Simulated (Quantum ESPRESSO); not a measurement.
# PrTe: energy against a fixed spin moment, part 2 of 2

Wanted: E(M) for PrTe from a parallel start.

Quantum ESPRESSO 7.5; PBE with U = 6 eV on Pr f (atomic projectors); plane waves with SSSP 1.3 efficiency PBE potentials, no spin-orbit coupling.

So far. Step 4 (Moment fixed at 0.547 μB): After 150 cycles the residual stands at 0.0030, against 0.0035 at cycle 76 and a least value of 0.0022. The cap of 150 cycles in the input ended the loop.

## (5) Moment fixed at 1.094 μB

The input, pw.in:

```
&CONTROL
  calculation = 'scf'
  prefix = 'pwscf'
  outdir = './tmp'
  pseudo_dir = './pseudo'
  disk_io = 'nowf'
  tprnfor = .true.
  tstress = .true.
/
&SYSTEM
  ibrav = 0
  celldm(1) = 8
  nat = 2
  ntyp = 2
  ecutwfc = 50
  ecutrho = 400
  nbnd = 18
  occupations = 'smearing'
  smearing = 'fd'
  degauss = 0.02204959
  nspin = 2
  starting_magnetization(1) = 0.0842
  starting_magnetization(2) = 0
  tot_magnetization = 1.094
/
&ELECTRONS
  conv_thr = 4d-09
  electron_maxstep = 150
  mixing_beta = 0.3
/
ATOMIC_SPECIES
Pr    140.9077 Pr.paw.z_13.atompaw.wentzcovitch.v1.2.upf
Te    127.6000 Te_pbe_v1.uspp.F.UPF
CELL_PARAMETERS alat
   0.0000000000000    0.7461111171554    0.7461111171554
   0.7461111171554    0.0000000000000    0.7461111171554
   0.7461111171554    0.7461111171554    0.0000000000000
ATOMIC_POSITIONS crystal
Pr      0.0000000000    0.0000000000    0.0000000000
Te      0.5000000000    0.5000000000    0.5000000000
K_POINTS automatic
6 6 6 0 0 0
HUBBARD {atomic}
U Pr-4f 6.0000
```

Launch:

```console
OMP_NUM_THREADS=1 mpirun -n 2 pw.x -nk 2 -in pw.in > pw.out
```

The log of the run:

```text
     [... lines left out ...]
Program PWSCF v.7.5 starts
     [... lines left out ...]
     number of atoms/cell      =            2
     [... lines left out ...]
     number of electrons       =        19.00 (up:  10.05, down:   8.95)
     number of Kohn-Sham states=           18
     kinetic-energy cutoff     =      50.0000  Ry
     charge density cutoff     =     400.0000  Ry
     scf convergence threshold =      4.0E-09
     [... lines left out ...]
     48 Sym. Ops., with inversion, found
     [... lines left out ...]
     number of k points=    16  Fermi-Dirac smearing, width (Ry)=  0.0220
     [... lines left out ...]
     iteration # 17     ecut=    50.00 Ry     beta= 0.30
     [... lines left out ...]
     Magnetic moment per site  (integrated on atomic sphere of radius R)
     atom   1 (R=0.308)  charge= 10.5347  magn=  1.6237
     atom   2 (R=0.308)  charge=  4.4728  magn= -0.0995
     [... lines left out ...]
     Tr[ns(  1)] (up, down, total) =   2.03325  0.09797  2.13122
     [... lines left out ...]
     the spin up/dw Fermi energies are     9.7555   11.3950 ev
!    total energy              =    -534.74953965 Ry
     estimated scf accuracy    <          2.1E-09 Ry
     smearing contrib. (-TS)   =      -0.10591830 Ry
     [... lines left out ...]
     total magnetization       =     1.09 Bohr mag/cell
     absolute magnetization    =     2.34 Bohr mag/cell
     convergence has been achieved in  17 iterations
     [... lines left out ...]
     Total force =     0.000000     Total SCF correction =     0.000000
     [... lines left out ...]
          total   stress  (Ry/bohr**3)                   (kbar)     P=       28.37
     [... lines left out ...]
```

Wall time 84 s (2 MPI ranks of Arm Neoverse V1, shared host); peak memory 0.7 GiB; 2.8 min of CPU time.

This step gave:

- magnetization: 1.094 μB
- absolute magnetization: 2.337 μB
- half the difference of the two Fermi energies: -819.8 meV
- largest moment: 1.624 μB

## (6) What a mistake does

As a test, an input with a fault in it is run.

The input, pw.in:

```
&CONTROL
  calculation = 'scf'
  prefix = 'pwscf'
  outdir = './tmp'
  pseudo_dir = './pseudo'
  disk_io = 'nowf'
  tprnfor = .true.
  tstress = .true.
/
&SYSTEM
  ibrav = 0
  nat = 2
  ntyp = 2
  ecutwfc = 50
  ecutrho = 400
  nbnd = 17
  occupations = 'smearing'
  smearing = 'fd'
  degauss = 0.02204959
  nspin = 2
  starting_magnetization(1) = 0.1538
  starting_magnetization(2) = 0
/
&ELECTRONS
  conv_thr = 2d-19
  electron_maxstep = 60
  mixing_beta = 0.3
/
ATOMIC_SPECIES
Pr    140.9077 Pr.paw.z_13.atompaw.wentzcovitch.v1.2.upf
Te    127.6000 Te_pbe_v1.uspp.F.UPF
CELL_PARAMETERS angstrom
   0.0000000000    3.1586000000    3.1586000000
   3.1586000000    0.0000000000    3.1586000000
   3.1586000000    3.1586000000    0.0000000000
ATOMIC_POSITIONS crystal
Pr      0.0000000000    0.0000000000    0.0000000000
Te      0.5000000000    0.5000000000    0.5000000000
K_POINTS automatic
6 6 6 0 0 0
HUBBARD {atomic}
U Pr-4f 6.0000
```

The log of the run:

```text
     [... lines left out ...]
Program PWSCF v.7.5 starts
     [... lines left out ...]
     number of atoms/cell      =            2
     [... lines left out ...]
     number of electrons       =        19.00
     number of Kohn-Sham states=           17
     kinetic-energy cutoff     =      50.0000  Ry
     charge density cutoff     =     400.0000  Ry
     scf convergence threshold =      2.0E-19
     [... lines left out ...]
     48 Sym. Ops., with inversion, found
     [... lines left out ...]
     number of k points=    16  Fermi-Dirac smearing, width (Ry)=  0.0220
     [... lines left out ...]
     iteration # 58     ecut=    50.00 Ry     beta= 0.30
     [... lines left out ...]
[key lines of the parts left out:]
total energy              =    -534.79292362 Ry
total magnetization       =     2.43 Bohr mag/cell
```

Run time: 4 min. Hardware: 2 MPI ranks; peak memory 0.7 GiB.

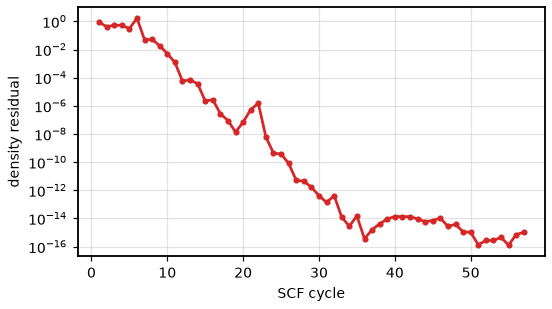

Residual by cycle in this run.

The run was cut off at its time limit.

After 57 cycles the residual stands at 1.0e-15.

The fault put into the input: a threshold that can't be met.

## (7) E(M)

The runs not shown differ in the target, the start and the number of states alone. The point at 2.43 μB is the free run, entered with slope zero.

The energy over the lowest by total spin moment:

```tsv
total spin moment (μB a cell)	energy over the lowest (meV a cell)
0.00	1390
1.09	590
1.64	219
2.19	22.1
2.43	0
2.73	39.8
3.28	485
```

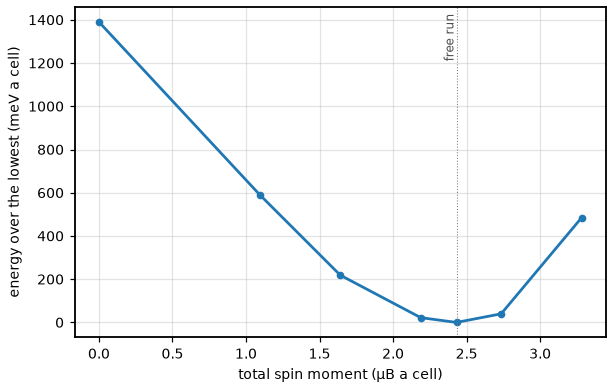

Energy over the lowest, plotted against total spin moment.

dE/dM against total spin moment:

```tsv
total spin moment (μB a cell)	dE/dM (meV/μB)
0.00	-202
1.09	-820
1.64	-527
2.19	-181
2.43	0
2.73	283
3.28	1298
```

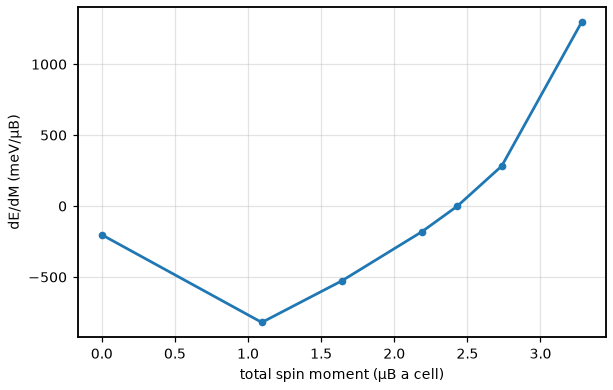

dE/dM, plotted against total spin moment.

Largest site moment against total spin moment:

```tsv
total spin moment (μB a cell)	largest site moment (μB)
0.00	0.170
1.09	1.62
1.64	1.92
2.19	2.17
2.43	2.27
2.73	2.39
3.28	2.56
```

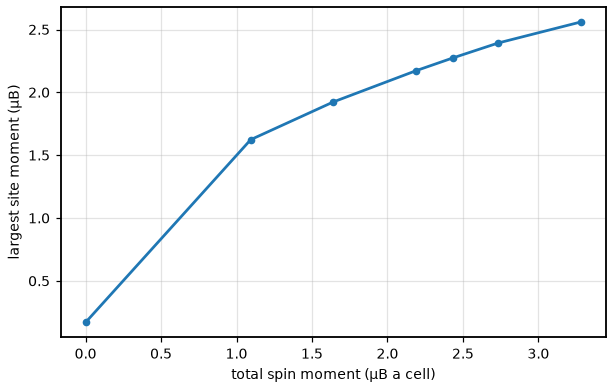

Largest site moment against total spin moment.

## (8) What came out

| Property | Result |
| --- | --- |
| moment of the free run | 2.43 μB a cell |
| energy at zero total moment, compensated | 1390 meV a cell over the lowest |
| ΔE/ΔM² from the lowest point to 2.73 and to 2.19 μB | 431 and 373 meV/μB² |

At zero total moment the cell is still polarised: the largest site moment is 0.17 μB and the absolute magnetization 0.46 μB. The points show one minimum alone. No converged point was had at 0.547 μB. The cell holds one seeded atom, so opposed orders, which may lie lower, cannot form in it. Open 4f shells have many stationary orbital fillings, so the state need not be the lowest, and spin-only moments miss the orbital part. Energies are free energies at an electronic temperature of 3480 K, which lowers moments and differences where the moments are itinerant.

[Logs and program files are shortened in this print: banners, set-up blocks, solver, clock and traceback lines can be left out without a mark of their own.]

[Logs are printed without paths, hosts, clocks, repeated set-up lines and the standing remarks that a program may print on its own settings, such as how far it seeks lower states.]

[Hosts, paths, dates, database ids (printed as entryN), source tags and the programs' standing remarks are cut or masked in the printed files.]

[Where a cell is said to come from a database of computed structures, the database is the Materials Project.]
